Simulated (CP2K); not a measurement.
# SVWN5/cc-pVTZ run of HF (hydrogen fluoride)

Aim: the vertical singlet–triplet gap of HF (hydrogen fluoride) at SVWN5/cc-pVTZ, from 2 runs. 

The results are computed with CP2K 2026.2.

1 further run of the same task is left out (it didn't finish).

**The experiment to reproduce.**

From NIST CCCBDB, for the gas: dipole moment 1.82 D.

The results are compared with them further down.

**1. The system as given**

The species is HF (2 atoms), meant as a singlet with charge 0. SMILES: `F`. Geometry: relaxed at PBE0-D4/def2-TZVP.

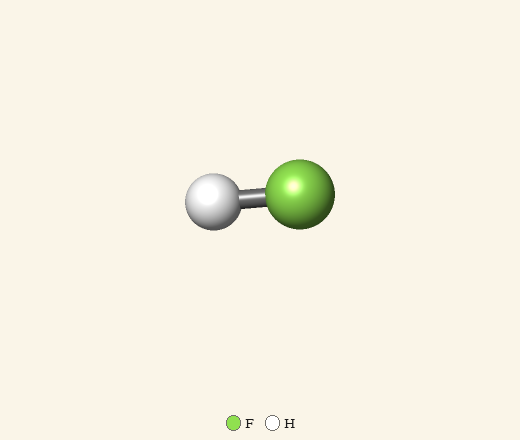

Viewed from a chosen angle; fluorine green, hydrogen white.

**2. A single-point energy at SVWN5/cc-pVTZ**

Input file run.inp:

```
&GLOBAL
 PROJECT run
 RUN_TYPE ENERGY
 PRINT_LEVEL MEDIUM
&END GLOBAL
&FORCE_EVAL
 METHOD Quickstep
 &DFT
  BASIS_SET_FILE_NAME ./cc_pvtz.basis
  POTENTIAL_FILE_NAME POTENTIAL
  &QS
   METHOD GAPW
   EPS_DEFAULT 1.0E-10
  &END QS
  &MGRID
   CUTOFF 280
   REL_CUTOFF 50
   NGRIDS 4
  &END MGRID
  # isolated system
  &POISSON
   PERIODIC NONE
   POISSON_SOLVER MULTIPOLE
  &END POISSON
  # SCF settings
  &SCF
   SCF_GUESS ATOMIC
   EPS_SCF 1.0E-06
   MAX_SCF 50
   &OT
    MINIMIZER DIIS
    PRECONDITIONER FULL_ALL
   &END OT
   &OUTER_SCF
    EPS_SCF 1.0E-06
    MAX_SCF 8
   &END OUTER_SCF
  &END SCF
  # functional
  &XC
   &XC_FUNCTIONAL
    &LDA_X
    &END LDA_X
    &LDA_C_VWN
    &END LDA_C_VWN
   &END XC_FUNCTIONAL
  &END XC
  # extra output
  &PRINT
   &MOMENTS
    PERIODIC F
    REFERENCE COM
    MAX_MOMENT 1
   &END MOMENTS
   &MO_CUBES
    NLUMO 1
    NHOMO -1
    WRITE_CUBE F
   &END MO_CUBES
   &LOWDIN ON
   &END LOWDIN
   &HIRSHFELD OFF
   &END HIRSHFELD
  &END PRINT
 &END DFT
 &SUBSYS
  # vacuum box
  &CELL
   ABC 7.8 7.3 7.4
   PERIODIC NONE
  &END CELL
  &COORD
   F      3.510000     3.794600     3.503600
   H      4.290000     3.505400     3.896400
  &END COORD
  &KIND F
   BASIS_SET cc-pVTZ
   POTENTIAL ALL
   LEBEDEV_GRID 194
   RADIAL_GRID 100
  &END KIND
  &KIND H
   BASIS_SET cc-pVTZ
   POTENTIAL ALL
   LEBEDEV_GRID 194
   RADIAL_GRID 100
  &END KIND
 &END SUBSYS
&END FORCE_EVAL
```

Launch:

```console
$ OMP_NUM_THREADS=1 cp2k.psmp -i run.inp > run.out 2>&1
```

What it wrote, shortened:

```text
CP2K| version string:                                       CP2K version 2026.2
[...]
 GLOBAL| Method name                                                        CP2K
[...]
 GLOBAL| Run type                                                         ENERGY
[...]
 DFT| Spin restricted Kohn-Sham (RKS) calculation                            RKS
 DFT| Multiplicity                                                             1
[...]
 DFT| Charge                                                                   0
[...]
 FUNCTIONAL| LDA_X:
[...]
 FUNCTIONAL| LDA_C_VWN:
[...]
 QS| Method:                                                                GAPW
[...]
 QS| Density cutoff [a.u.]:                                                140.0
[...]
 QS| Relative density cutoff [a.u.]:                                        25.0
[...]
                             - Atoms:                                          2
[...]
                             - Spherical basis functions:                     44
[...]
 Number of electrons:                                                         10
[...]
     1 OT DIIS     0.15E+00    0.2     0.39443762       -94.9155318299 -9.49E+01
[...]
    24 OT DIIS     0.15E+00    0.2     0.00000087       -99.8339971306 -6.24E-11
  *** SCF run converged in    24 steps ***
[...]
  Overlap energy of the core charge distribution:               0.00000002274702
  Self energy of the core charge distribution:               -105.97386364366757
  Core Hamiltonian energy:                                     -4.12871867890955
  Hartree energy:                                              24.14310384315251
  Exchange-correlation energy:                                 -4.66404819087275
[...]
                     Mulliken Population Analysis
 #  Atom  Element  Kind  Atomic population                           Net charge
       1     F        1          9.304581                             -0.304581
       2     H        2          0.695419                              0.304581
 # Total charge                             10.000000                 -0.000000
[...]
  Dipole moment [Debye]
    X=  0.1552946E+01 Y= -0.5764034E+00 Z=  0.7827189E+00  Total=      1.8320836
[...]
 HOMO - LUMO gap [eV] :    9.471633
 ENERGY| Total FORCE_EVAL ( QS ) energy [hartree]            -99.833997130617149
[...]
```

Run time: 6.3 s. Hardware: 1 thread of Arm Neoverse V1, shared host; peak memory 0.3 GiB.

**3. The triplet**

Input file molecule.xyz:

```xyz
2

F     -0.390000     0.144600    -0.196400
H      0.390000    -0.144600     0.196400
```

Input file calc.inp:

```
&GLOBAL
  PROJECT calc
  RUN_TYPE ENERGY
  PRINT_LEVEL MEDIUM
&END GLOBAL

&FORCE_EVAL
  METHOD QS
  &DFT
    BASIS_SET_FILE_NAME ./cc_pvtz.basis
    POTENTIAL_FILE_NAME POTENTIAL
    MULTIPLICITY 3
    UNRESTRICTED_KOHN_SHAM T
    # Quickstep
    &QS
      METHOD GAPW
      EPS_DEFAULT 1.0E-10
    &END QS
    # plane-wave cutoff in Ry
    &MGRID
      CUTOFF 280
      REL_CUTOFF 50
      NGRIDS 4
    &END MGRID
    &POISSON
      PERIODIC NONE
      POISSON_SOLVER MULTIPOLE
    &END POISSON
    # self-consistent field
    &SCF
      SCF_GUESS ATOMIC
      EPS_SCF 1.0E-06
      MAX_SCF 50
      &OT
        MINIMIZER DIIS
        PRECONDITIONER FULL_ALL
      &END OT
      &OUTER_SCF
        EPS_SCF 1.0E-06
        MAX_SCF 10
      &END OUTER_SCF
    &END SCF
    # exchange and correlation
    &XC
      &XC_FUNCTIONAL
        &LDA_X
        &END LDA_X
        &LDA_C_VWN
        &END LDA_C_VWN
      &END XC_FUNCTIONAL
    &END XC
    # extra output
    &PRINT
      &MOMENTS
        PERIODIC F
        REFERENCE COM
        MAX_MOMENT 1
      &END MOMENTS
      &MO_CUBES
        NLUMO 1
        NHOMO -1
        WRITE_CUBE F
      &END MO_CUBES
      &LOWDIN ON
      &END LOWDIN
      &HIRSHFELD OFF
      &END HIRSHFELD
      &MO_MOLDEN ON
        NDIGITS 8
        NLUMO 1
      &END MO_MOLDEN
    &END PRINT
  &END DFT
  # structure
  &SUBSYS
    &CELL
      ABC 7.8 7.3 7.4
      PERIODIC NONE
    &END CELL
    &TOPOLOGY
      COORD_FILE_NAME molecule.xyz
      COORD_FILE_FORMAT XYZ
      &CENTER_COORDINATES
      &END CENTER_COORDINATES
    &END TOPOLOGY
    &KIND F
      BASIS_SET cc-pVTZ
      POTENTIAL ALL
      LEBEDEV_GRID 194
      RADIAL_GRID 100
    &END KIND
    &KIND H
      BASIS_SET cc-pVTZ
      POTENTIAL ALL
      LEBEDEV_GRID 194
      RADIAL_GRID 100
    &END KIND
  &END SUBSYS
&END FORCE_EVAL
```

Launch:

```console
$ OMP_NUM_THREADS=1 cp2k.psmp -i calc.inp -o calc.out
```

What it wrote, shortened:

```text
CP2K| version string:                                       CP2K version 2026.2
[...]
 GLOBAL| Method name                                                        CP2K
[...]
 GLOBAL| Run type                                                         ENERGY
[...]
 DFT| Spin unrestricted (spin-polarized) Kohn-Sham calculation               UKS
 DFT| Multiplicity                                                             3
[...]
 DFT| Charge                                                                   0
[...]
 FUNCTIONAL| LDA_X:
[...]
 FUNCTIONAL| LDA_C_VWN:
[...]
 QS| Method:                                                                GAPW
[...]
 QS| Density cutoff [a.u.]:                                                140.0
[...]
 QS| Relative density cutoff [a.u.]:                                        25.0
[...]
                             - Atoms:                                          2
[...]
                             - Spherical basis functions:                     44
[...]
 Number of electrons:                                                          6
[...]
     1 OT DIIS     0.15E+00    0.3     0.15076739       -97.0043568069 -9.70E+01
[...]
    29 OT DIIS     0.15E+00    0.4     0.00000088       -99.4426632368 -1.62E-09
  *** SCF run converged in    29 steps ***
[...]
  Overlap energy of the core charge distribution:               0.00000002274702
  Self energy of the core charge distribution:               -105.97386364366757
  Core Hamiltonian energy:                                     -4.31920525649266
  Hartree energy:                                              24.59693059388043
  Exchange-correlation energy:                                 -4.52595824450561
[...]
                     Mulliken Population Analysis
 #  Atom  Element  Kind  Atomic population (alpha,beta) Net charge  Spin moment
       1     F        1         4.681874     3.772201     0.545924     0.909673
       2     H        2         1.318126     0.227799    -0.545924     1.090327
 # Total charge and spin        6.000000     4.000000    -0.000000     2.000000
[...]
  Dipole moment [Debye]
    X= -0.1976447E+01 Y=  0.7339014E+00 Z= -0.9966860E+00  Total=      2.3320242
[...]
 HOMO - LUMO gap [eV] :    0.136935
 ENERGY| Total FORCE_EVAL ( QS ) energy [hartree]            -99.442663236802360
[...]
```

Wall time 15 s (1 thread of Arm Neoverse V1, shared host); peak memory 0.31 GiB.

**4. What came out**

At SVWN5/cc-pVTZ:

| quantity | value |
| --- | --- |
| singlet: total energy | -99.83400 Eh |
| singlet: dipole moment | 1.83 D |
| singlet: HOMO energy | -9.30 eV |
| singlet: LUMO energy | 0.17 eV |
| singlet: HOMO–LUMO gap | 9.47 eV |
| triplet: total energy | -99.44266 Eh |
| triplet: dipole moment | 2.33 D |
| triplet: HOMO energy (highest over α and β) | -1.98 eV |
| triplet: ⟨S²⟩ | 2.001 |
| vertical energy of the triplet above the singlet | 10.649 eV |

At this shape the triplet lies 10.65 eV (246 kcal/mol) above the singlet. At SVWN5/cc-pVTZ: Experiment gives 1.82 D for the dipole moment (NIST CCCBDB), so the computed value is 0.01 D (0.7 %) too high.
